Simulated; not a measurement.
# Sc₃Zn₁₇: crystal structure

Sc₃Zn₁₇ in the cubic space group Im3̄, with a = 13.595 Å. The picture shows the structure after relaxing cell and atoms with r²SCAN.

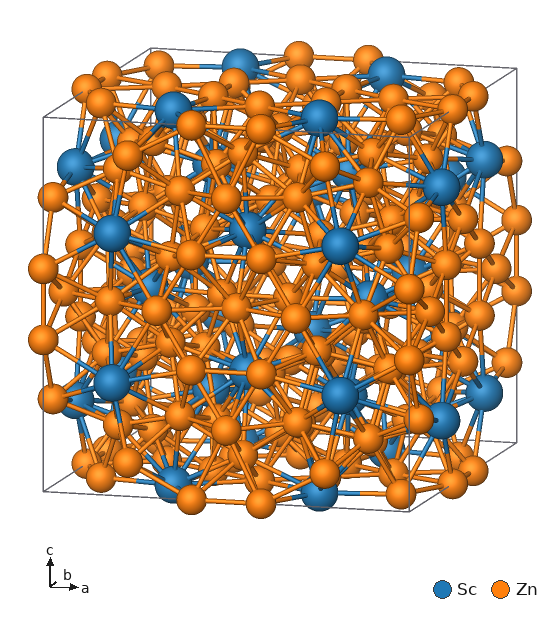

The frame is the conventional cell.

Around each Sc lie 16 Zn, 2.89–3.18 Å away.

With 8 formula units in a cell of 2512.5 Å³ the density is 6.59 g/cm³. Whether Sc₃Zn₁₇ takes this structure at room conditions isn't tested here.

Cost of the run (cell relaxation, r2SCAN, Sc3Zn17, 80 atoms, k-mesh 4×4×4, cutoff 500 eV): 14 min of wall time on 4 threads of Intel Xeon Platinum 8488C (Sapphire Rapids), shared host.
